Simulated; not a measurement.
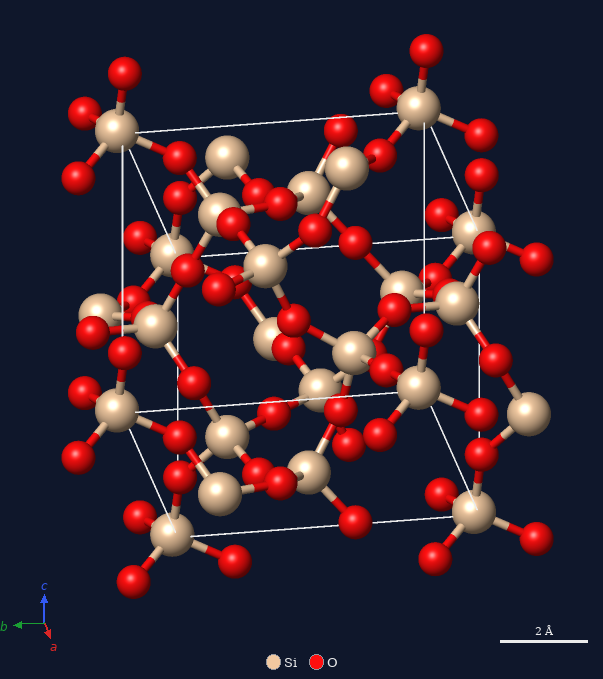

Drawn in the ball-and-stick manner and seen from a general direction. Atoms at the boundary of the conventional unit cell (the box) are drawn once for each face, edge or corner they touch. The first bonded neighbours in the surrounding cells are also shown.

SiO2, space group P2_13 (No. 198), a = 7.05 Å, b = 7.05 Å, c = 7.05 Å, α = 90.00°, β = 90.00°, γ = 90.00°.

Level of theory and settings: unnamed code, DFT LDA, scalar-relativistic, plane waves, PAW, a basis cut at 420 eV, Brillouin-zone sampling on a 4×4×4 mesh, Gaussian smearing of 0.02 eV, no spin polarisation.

How large a gap does the method give, if there is one?

An insulator at this level, with a gap of 5.64 eV on the k-mesh (the true edges may lie between mesh points, so the gap can be somewhat smaller).

Origin of the cell: a structure as deposited in the Crystallography Open Database. Earlier steps of the study, as a rule a relaxation of our own, may have changed the cell and positions, so they can lie some per cent off the listed ones. A calculation with the program used it as input.

Timing: the run behind this (24 atoms in its input) took 3.8 min on 4 threads of virtual AMD Turin (Zen 5), with a peak memory of 4 GiB. Command: `dft run input.yaml --threads 4 --pin off --max-ram 10240MiB --backend cpu --events-out ev --progress --plain --runs-dir out`. The host was shared, and the program was a development build.
